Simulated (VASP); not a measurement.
**TePd: cell size against the level of theory**

Aim: relax TePd at several levels and hold each cell against experiment. The levels: LDA, PBEsol, r2SCAN, r2SCAN + rVV10, optB88-vdW, rev-vdW-DF2, AM05 and HSE06. The start is a cell from a database of measured crystal structures.

Main program and level: VASP 6.6.1; LDA; plane waves and PAW (Te, Pd), in the first sound run; inputs show where later runs differ.

The experiments to compare with:

For PdTe, NiAs-type hexagonal (crystals of an earlier study), “Multigap nodeless superconductivity in the topological semimetal PdTe” (2023, arxiv:2310.08462) quotes earlier work: lattice constant a (a = b, quoted from earlier experiment) 4.152 Å [literature value cited from an earlier report, not this sample; measurement temperature …]; lattice constant c (c, quoted from earlier experiment) 5.671 Å [literature value cited from an earlier report, not this sample; measurement temperature …].

Report form: the programs' logs are mostly left out.

## (1) The structure

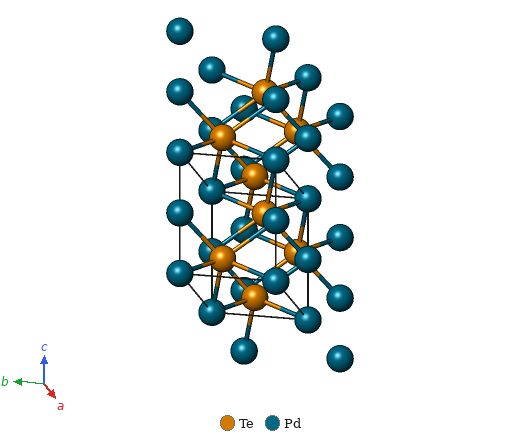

The starting structure, seen from a free direction (tellurium orange, palladium blue). 2×1×2 cells are drawn. Bonds to atoms that aren't drawn are left out. Some periodic images of atoms are drawn too.

## (2) Relaxation with LDA, k-mesh 5×5×4

Properties are meant for the cell that this level of theory prefers, so cell and atoms are relaxed first (ISIF = 3) until forces and stress are small; EDIFFG sets the threshold. LDA, the lowest rung, knows the local density alone.

INCAR reads:

```
SYSTEM = TePd
PREC = Accurate
ENCUT = 520
EDIFF = 1E-06
NELM = 100
ISMEAR = -1
SIGMA = 0.05
LREAL = .FALSE.
ALGO = Normal
GGA = CA
NBANDS = 22
LASPH = .TRUE.
LORBIT = 11
LWAVE = .FALSE.
LCHARG = .FALSE.
KPAR = 4
IBRION = 2
NSW = 60
ISIF = 3
EDIFFG = -0.01
```

POSCAR reads:

```
TePd
1.0
    4.1521000000      0.0000000000      0.0000000000
   -2.0760500000      3.5958240791      0.0000000000
    0.0000000000      0.0000000000      5.6719000000
Te Pd
2 2
Direct
    0.3333333333      0.6666666667      0.2500000000
    0.6666666667      0.3333333333      0.7500000000
    0.0000000000      0.0000000000      0.0000000000
    0.0000000000      0.0000000000      0.5000000000
```

KPOINTS reads:

```
Automatic mesh
0
Gamma
5 5 4
0 0 0
```

Potentials, in the order of the species: Te and Pd (PBE family, release 64).

Command:

```bash
$ mpirun -np 4 vasp_std
```

The job ended after 32 s (4 MPI ranks of AMD EPYC 7R43, shared host; peak memory 0.63 GiB; 2 min of CPU time).

The k-mesh is coarse for a metal. The PAW data sets were made with PBE, though LDA sets exist; this is a small mismatch. The run keeps the 24 symmetry operations of its start, so it cannot find a distortion of lower symmetry.

The steps of the relaxation:

| step | energy less that of the first step (eV) | largest force (eV/Å) | pressure (GPa) | volume (Å³) |
| --- | --- | --- | --- | --- |
| 1 | 0.0000 | 0.0000 | -3.32 | 84.68 |
| 2 | 0.0153 | 0.0000 | 4.92 | 79.42 |
| 3 | -0.0264 | 0.0000 | 0.06 | 82.28 |
| 4 | -0.0276 | 0.0000 | 0.01 | 82.30 |
| 5 | -0.0279 | 0.0000 | -0.02 | 82.31 |

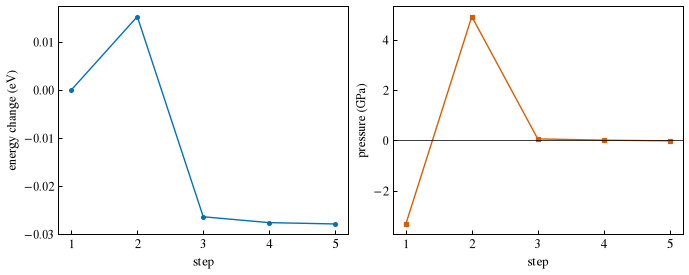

Energy and pressure along the relaxation.

| conventional cell, symmetrised | before | after | change |
| --- | --- | --- | --- |
| a (Å) | 4.152 | 4.132 | -0.5 % |
| b (Å) | 4.152 | 4.132 | -0.5 % |
| c (Å) | 5.672 | 5.566 | -1.9 % |
| volume (Å³/atom) | 21.17 | 20.58 | -2.8 % |

Final coordinates:

```xyz
4
Lattice="4.1323 0.0000 0.0000 -2.0662 3.5787 0.0000 0.0000 0.0000 5.5659" Properties=species:S:1:pos:R:3 pbc="T T T"
Te    0.0000    2.3858    1.3915
Te    2.0662    1.1929    4.1744
Pd    0.0000    0.0000    0.0000
Pd    0.0000    0.0000    2.7830
```

This step gave:

* electrons: 32
* bands: 22
* irreducible k-points: 15
* symmetry operations: 24
* free energy (TOTEN): -22.20 eV
* energy at zero smearing: -22.19 eV
* Fermi energy: 9.406 eV
* pressure: -0.01760 GPa
* metallic: yes
* SCF cycles over all ionic steps: 45

It ends with forces that vanish by symmetry and a pressure of -0.02 GPa. The volume lies -2.8 % from that of the database's start, which holds the thermal and zero-point expansion of its experiment. The conventional cell has a = 4.132 and c = 5.566 Å.

## (3) Relaxation with PBEsol, k-mesh 5×5×4

This step: PBEsol; plane waves and PAW (Te, Pd) (VASP 6.6.1).

PBEsol restores the gradient expansion of exchange and is tuned for the cells of solids.

INCAR: that of step 2 with these lines changed.

```diff
@@ -9,3 +9,3 @@
 ALGO = Normal
-GGA = CA
+GGA = PS
 NBANDS = 22
```

POSCAR is that of step 2.

KPOINTS is that of step 2.

Command:

```bash
$ mpirun -np 4 vasp_std
```

Run time: 39 s. Hardware: 4 MPI ranks; peak memory 0.72 GiB; 2.5 min of CPU time.

The PAW data sets were made with PBE, which is usual practice but a small mismatch for other functionals.

The steps of the relaxation:

| step | energy less that of the first step (eV) | largest force (eV/Å) | pressure (GPa) | volume (Å³) |
| --- | --- | --- | --- | --- |
| 1 | 0.0000 | 0.0000 | -1.15 | 84.68 |
| 2 | -0.0001 | 0.0000 | 1.43 | 82.83 |
| 3 | -0.0039 | 0.0000 | 0.13 | 83.74 |
| 4 | -0.0046 | 0.0000 | 0.06 | 83.78 |
| 5 | -0.0048 | 0.0000 | 0.00 | 83.82 |

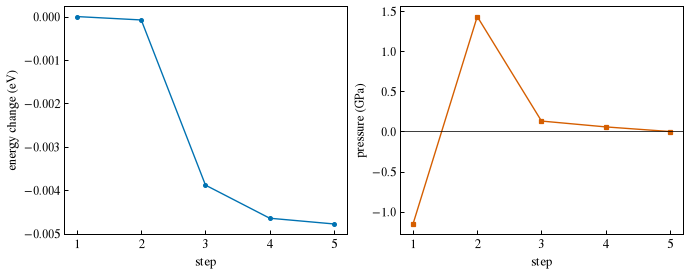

Energy and pressure along the relaxation.

| conventional cell, symmetrised | before | after | change |
| --- | --- | --- | --- |
| a (Å) | 4.152 | 4.154 | +0.0 % |
| b (Å) | 4.152 | 4.154 | +0.0 % |
| c (Å) | 5.672 | 5.610 | -1.1 % |
| volume (Å³/atom) | 21.17 | 20.95 | -1.0 % |

The relaxed structure:

```xyz
4
Lattice="4.1536 0.0000 0.0000 -2.0768 3.5971 0.0000 0.0000 0.0000 5.6098" Properties=species:S:1:pos:R:3 pbc="T T T"
Te    0.0000    2.3981    1.4025
Te    2.0768    1.1990    4.2074
Pd    0.0000    0.0000    0.0000
Pd    0.0000    0.0000    2.8049
```

This step gave:

* free energy (TOTEN): -20.50 eV
* energy at zero smearing: -20.49 eV
* Fermi energy: 9.251 eV
* pressure: -5.17e-4 GPa
* SCF cycles over all ionic steps: 43

It ends at 20.95 Å³/atom, -1.0 % from the start, with 0.00 GPa left. The conventional cell has a = 4.154 and c = 5.610 Å.

## (4) Relaxation with r2SCAN, k-mesh 5×5×4

This step: r2SCAN; plane waves and PAW (Te, Pd) (VASP 6.6.1).

r2SCAN adds the kinetic-energy density, costs more than a GGA and is run with LASPH.

INCAR: that of step 3 with these lines changed.

```diff
@@ -9,5 +9,5 @@
 ALGO = Normal
-GGA = PS
+METAGGA = R2SCAN
+LASPH = .TRUE.
 NBANDS = 22
-LASPH = .TRUE.
 LORBIT = 11
```

POSCAR is that of step 3.

KPOINTS is that of step 3.

Command:

```bash
$ mpirun -np 4 vasp_std
```

The job ended after 2.6 min (4 MPI ranks; peak memory 0.8 GiB; 10 min of CPU time).

Step by step:

| step | energy less that of the first step (eV) | largest force (eV/Å) | pressure (GPa) | volume (Å³) |
| --- | --- | --- | --- | --- |
| 1 | 0.0000 | 0.0000 | 2.69 | 84.68 |
| 2 | 0.0030 | 0.0000 | -2.63 | 89.12 |
| 3 | -0.0170 | 0.0000 | -0.02 | 86.76 |
| 4 | -0.0170 | 0.0000 | 0.01 | 86.72 |
| 5 | -0.0172 | 0.0000 | 0.04 | 86.72 |
| 6 | -0.0173 | 0.0000 | 0.05 | 86.72 |

| conventional cell, symmetrised | before | after | change |
| --- | --- | --- | --- |
| a (Å) | 4.152 | 4.178 | +0.6 % |
| b (Å) | 4.152 | 4.178 | +0.6 % |
| c (Å) | 5.672 | 5.736 | +1.1 % |
| volume (Å³/atom) | 21.17 | 21.68 | +2.4 % |

Final coordinates:

```
Te Pd
1.0
     4.17814    0.00000    0.00000
    -2.08907    3.61837    0.00000
     0.00000    0.00000    5.73636
Te Pd
2 2
Direct
  0.33333 0.66667 0.25000
  0.66667 0.33333 0.75000
  0.00000 0.00000 0.00000
  0.00000 0.00000 0.50000
```

It ends at 21.68 Å³/atom, +2.4 % from the start, with 0.05 GPa left. The conventional cell has a = 4.178 and c = 5.736 Å.

## (5) Relaxation with r2SCAN + rVV10, k-mesh 5×5×4

This step: r2SCAN with rVV10; plane waves and PAW (Te, Pd) (VASP 6.6.1).

LUSE_VDW switches on a nonlocal correlation term for dispersion.

INCAR: that of step 4 with these lines changed.

```diff
@@ -10,2 +10,6 @@
 METAGGA = R2SCAN
+LUSE_VDW = .TRUE.
+IVDW_NL = 2
+BPARAM = 11.95
+CPARAM = 0.0093
 LASPH = .TRUE.
```

POSCAR is that of step 4.

KPOINTS is that of step 4.

Command:

```bash
$ mpirun -np 4 vasp_std
```

The job ended after 5.5 min (4 MPI ranks; peak memory 1.4 GiB).

The steps of the relaxation:

| step | energy less that of the first step (eV) | largest force (eV/Å) | pressure (GPa) | volume (Å³) |
| --- | --- | --- | --- | --- |
| 1 | 0.0000 | 0.0000 | 1.53 | 84.68 |
| 2 | 0.0016 | 0.0000 | -1.66 | 87.19 |
| 3 | -0.0055 | 0.0000 | -0.01 | 85.84 |
| 4 | -0.0056 | 0.0000 | 0.00 | 85.84 |
| 5 | -0.0056 | 0.0000 | 0.01 | 85.84 |

| conventional cell, symmetrised | before | after | change |
| --- | --- | --- | --- |
| a (Å) | 4.152 | 4.166 | +0.3 % |
| b (Å) | 4.152 | 4.166 | +0.3 % |
| c (Å) | 5.672 | 5.711 | +0.7 % |
| volume (Å³/atom) | 21.17 | 21.46 | +1.4 % |

Final coordinates:

```xyz
4
Lattice="4.1659 0.0000 0.0000 -2.0830 3.6078 0.0000 0.0000 0.0000 5.7111" Properties=species:S:1:pos:R:3 pbc="T T T"
Te    0.0000    2.4052    1.4278
Te    2.0830    1.2026    4.2833
Pd    0.0000    0.0000    0.0000
Pd    0.0000    0.0000    2.8555
```

It ends at 21.46 Å³/atom, +1.4 % from the start, with 0.01 GPa left. The conventional cell has a = 4.166 and c = 5.711 Å. Against plain r2SCAN, the dispersion term moves a by -0.3 % and c by -0.4 %.

## (6) Relaxation with optB88-vdW, k-mesh 5×5×4

This step: optB88-vdW; plane waves and PAW (Te, Pd) (VASP 6.6.1).

optB88-vdW pairs nonlocal correlation with a B88-type exchange refitted to the binding of molecular dimers.

INCAR: that of step 5 with these lines changed.

```diff
@@ -9,7 +9,7 @@
 ALGO = Normal
-METAGGA = R2SCAN
+GGA = BO
+AGGAC = 0
 LUSE_VDW = .TRUE.
-IVDW_NL = 2
-BPARAM = 11.95
-CPARAM = 0.0093
+PARAM1 = 0.1833333333
+PARAM2 = 0.22
 LASPH = .TRUE.
```

POSCAR is that of step 5.

KPOINTS is that of step 5.

Command:

```bash
$ mpirun -np 4 vasp_std
```

Wall time 3 min (4 MPI ranks); peak memory 1.7 GiB.

It ends at 22.16 Å³/atom, +4.7 % from the start, with -0.03 GPa left. The conventional cell has a = 4.216 and c = 5.757 Å.

## (7) Relaxation with rev-vdW-DF2, k-mesh 5×5×4

This step: rev-vdW-DF2; plane waves and PAW (Te, Pd) (VASP 6.6.1).

rev-vdW-DF2 revises the exchange of vdW-DF2 for solids.

INCAR: that of step 6 with these lines changed.

```diff
@@ -9,7 +9,8 @@
 ALGO = Normal
-GGA = BO
+GGA = MK
 AGGAC = 0
 LUSE_VDW = .TRUE.
-PARAM1 = 0.1833333333
-PARAM2 = 0.22
+PARAM1 = 0.1234
+PARAM2 = 0.711357
+ZAB_VDW = -1.8867
 LASPH = .TRUE.
```

POSCAR is that of step 6.

KPOINTS is that of step 6.

Command:

```bash
$ mpirun -np 4 vasp_std
```

It took 4.4 min on 4 MPI ranks; peak memory 1.7 GiB.

It ends at 21.63 Å³/atom, +2.2 % from the start, with 0.06 GPa left. The conventional cell has a = 4.188 and c = 5.695 Å.

## (8) Relaxation with AM05, k-mesh 5×5×4

This step: AM05; plane waves and PAW (Te, Pd) (VASP 6.6.1).

AM05 is built from the electron gas and the surface model, and does well on lattice constants.

INCAR: that of step 7 with these lines changed.

```diff
@@ -9,10 +9,5 @@
 ALGO = Normal
-GGA = MK
-AGGAC = 0
-LUSE_VDW = .TRUE.
-PARAM1 = 0.1234
-PARAM2 = 0.711357
-ZAB_VDW = -1.8867
+GGA = AM
+NBANDS = 22
 LASPH = .TRUE.
-NBANDS = 22
 LORBIT = 11
```

POSCAR is that of step 7.

KPOINTS is that of step 7.

Command:

```bash
$ mpirun -np 4 vasp_std
```

Elapsed: 57 s, on 4 MPI ranks; peak memory 0.74 GiB.

It ends at 20.89 Å³/atom, -1.3 % from the start, with 0.00 GPa left. The conventional cell has a = 4.151 and c = 5.600 Å.

## (9) Starting orbitals for the hybrid

This step: LDA; plane waves and PAW (Te, Pd) (VASP 6.6.1).

A hybrid converges badly from random orbitals, so a cheap semilocal run writes a WAVECAR on the same mesh first.

INCAR reads:

```
SYSTEM = TePd
PREC = Accurate
ENCUT = 520
EDIFF = 1E-05
NELM = 100
ISMEAR = -1
SIGMA = 0.05
LREAL = .FALSE.
ALGO = Normal
GGA = CA
NBANDS = 22
LASPH = .TRUE.
LORBIT = 11
LWAVE = .TRUE.
LCHARG = .FALSE.
KPAR = 4
```

POSCAR is that of step 8.

KPOINTS reads:

```
Automatic mesh
0
Gamma
4 4 3
0 0 0
```

Command:

```bash
$ mpirun -np 4 vasp_std
```

Elapsed: 6.2 s, on 4 MPI ranks; peak memory 0.57 GiB.

At this level the cell is under a tension of 2.9 GPa, so at these settings it is away from equilibrium.

This step gave:

* SCF cycles: 13
* irreducible k-points: 8
* free energy (TOTEN): -22.20 eV
* energy at zero smearing: -22.19 eV
* Fermi energy: 8.887 eV
* pressure: -2.909 GPa

## (10) Relaxation with HSE06, k-mesh 4×4×3

This step: HSE06; plane waves and PAW (Te, Pd) (VASP 6.6.1).

HSE06 mixes in a quarter of exact exchange at short range, at far higher cost; in semiconductors this cures much of the gap error, while metals seldom gain.

INCAR reads:

```
SYSTEM = TePd
PREC = Accurate
ENCUT = 520
EDIFF = 1E-06
NELM = 100
ISMEAR = -1
SIGMA = 0.05
LREAL = .FALSE.
ALGO = Normal
LHFCALC = .TRUE.
AEXX = 0.25
GGA = PE
HFSCREEN = 0.2
LASPH = .TRUE.
NBANDS = 22
PRECFOCK = Fast
LORBIT = 11
LWAVE = .FALSE.
LCHARG = .FALSE.
KPAR = 4
IBRION = 2
NSW = 60
ISIF = 3
EDIFFG = -0.01
```

POSCAR is that of step 9.

KPOINTS is that of step 9.

The WAVECAR or CHGCAR of an earlier step is read.

Command:

```bash
$ mpirun -np 4 vasp_std
```

Run time: 21 min. Hardware: 4 MPI ranks; peak memory 1.2 GiB; 82 min of CPU time.

The k-mesh is coarse for exact exchange; levels may shift by about 0.1 eV on a finer one.

It ends at 21.32 Å³/atom, +0.7 % from the start, with 0.02 GPa left. The conventional cell has a = 4.157 and c = 5.699 Å.

## (11) The cells as a table

This step: relaxed cells at several levels; plane waves and PAW (VASP 6.6.1).

Derived from the runs above.

Lengths are those of the conventional cell; cost is the wall time of each run, as given at its step, times its ranks, without the set-up around it. Results by level, by row:

| level | volume (Å³/atom) | change from the start (%) | a (Å) | c (Å) | cost (core minutes) |
| --- | --- | --- | --- | --- | --- |
| LDA | 20.58 | -2.8 | 4.132 | 5.566 | 2.13 |
| PBEsol | 20.95 | -1 | 4.154 | 5.61 | 2.6 |
| r2SCAN | 21.68 | 2.4 | 4.178 | 5.736 | 10.5 |
| r2SCAN + rVV10 | 21.46 | 1.4 | 4.166 | 5.711 | 22.1 |
| optB88-vdW | 22.16 | 4.7 | 4.216 | 5.757 | 12.1 |
| rev-vdW-DF2 | 21.63 | 2.2 | 4.188 | 5.695 | 17.7 |
| AM05 | 20.89 | -1.3 | 4.151 | 5.6 | 3.8 |
| HSE06 | 21.32 | 0.7 | 4.157 | 5.699 | 82.6 |

## (12) Summary of results

```
volume, LDA            : 20.58 Å³/atom
volume, PBEsol         : 20.95 Å³/atom
volume, r2SCAN         : 21.68 Å³/atom
volume, r2SCAN + rVV10 : 21.46 Å³/atom
volume, optB88-vdW     : 22.16 Å³/atom
volume, rev-vdW-DF2    : 21.63 Å³/atom
volume, AM05           : 20.89 Å³/atom
volume, HSE06          : 21.32 Å³/atom
```

For TePd the levels give volumes between 20.58 Å³/atom (LDA) and 22.16 Å³/atom (optB88-vdW), a spread of 7.7 %, while the cost of the finished runs spans a factor of 39. Within 1 % of experiment on every length: r2SCAN + rVV10, rev-vdW-DF2 and HSE06. The nearest, HSE06, took 4.7 times the core time of rev-vdW-DF2 and lowers the largest miss from 0.87 to 0.49 %. Thermal and zero-point expansion, often some tenths of a per cent in length, bear on this order: with the measured lengths lowered by an assumed 0.4 % the nearest becomes PBEsol. The costs hold the number of ionic steps as well as the price of the functional. The closing table has room for seven levels; HSE06 stands in the table of levels alone. Adding rVV10 to r2SCAN changes the volume by -1.0 % (a by -0.3 % and c by -0.4 %). Within 0.02 Å all end in space group P6_3/mmc; the runs can't lower the symmetry of the start. The k-sampling is coarse for a metal, so the Fermi level, pressures and the shape of the cell carry errors. Each is a single relaxation on the plane waves of the start cell, so larger changes of volume carry a basis-set error that was not tested here.

Calculation against experiment:

| quantity | measured | LDA | PBEsol | r2SCAN | r2SCAN + rVV10 | optB88-vdW | rev-vdW-DF2 | AM05 |
| --- | --- | --- | --- | --- | --- | --- | --- | --- |
| lattice constant a (Å) | 4.152 | 4.132 (-0.5 %) | 4.154 (+0.0 %) | 4.178 (+0.6 %) | 4.166 (+0.3 %) | 4.216 (+1.5 %) | 4.188 (+0.9 %) | 4.151 (-0.0 %) |
| lattice constant c (Å) | 5.671 | 5.566 (-1.9 %) | 5.610 (-1.1 %) | 5.736 (+1.2 %) | 5.711 (+0.7 %) | 5.757 (+1.5 %) | 5.695 (+0.4 %) | 5.600 (-1.2 %) |

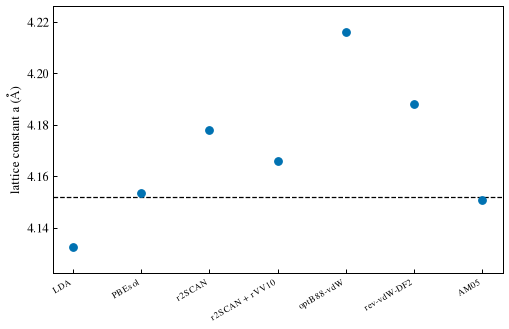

The lattice constant a by level; the dashed line is the measured value.

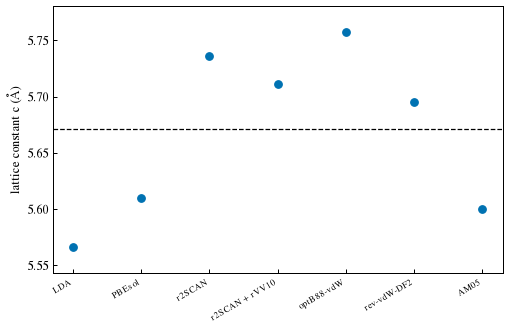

The lattice constant c by level; the dashed line is the measured value.

Measured values from arxiv:2310.08462 (2023).

How well it matches: For the lattice constant a, of the levels listed nearest comes AM05 (-0.0 %, good agreement) and farthest optB88-vdW (+1.5 %, a clear miss). For the lattice constant c, of the levels listed nearest comes rev-vdW-DF2 (+0.4 %, good agreement) and farthest LDA (-1.9 %, fair agreement). The grades are ours: good and fair within 0.7 and 1.5 % for the lattice constant a and 0.8 and 2 % for the lattice constant c. For lattice constants the calculation has a static lattice, without zero-point motion or thermal expansion.

[Lines on the potential files, build, host, timing and source positions are cut from VASP's logs without a mark.]

[Logs are printed without paths, hosts, clocks, repeated set-up lines and the standing remarks that a program may print on its own settings, such as how far it seeks lower states.]

[Hosts, paths, dates, database ids (printed as entryN), source tags and the programs' standing remarks are cut or masked in the printed files.]

[A measured line is paired with the nearest computed mode of its activity, which favours agreement.]

[In band tables of VASP the shares of atoms and orbitals are scaled to a sum of 1 inside the atoms' spheres.]
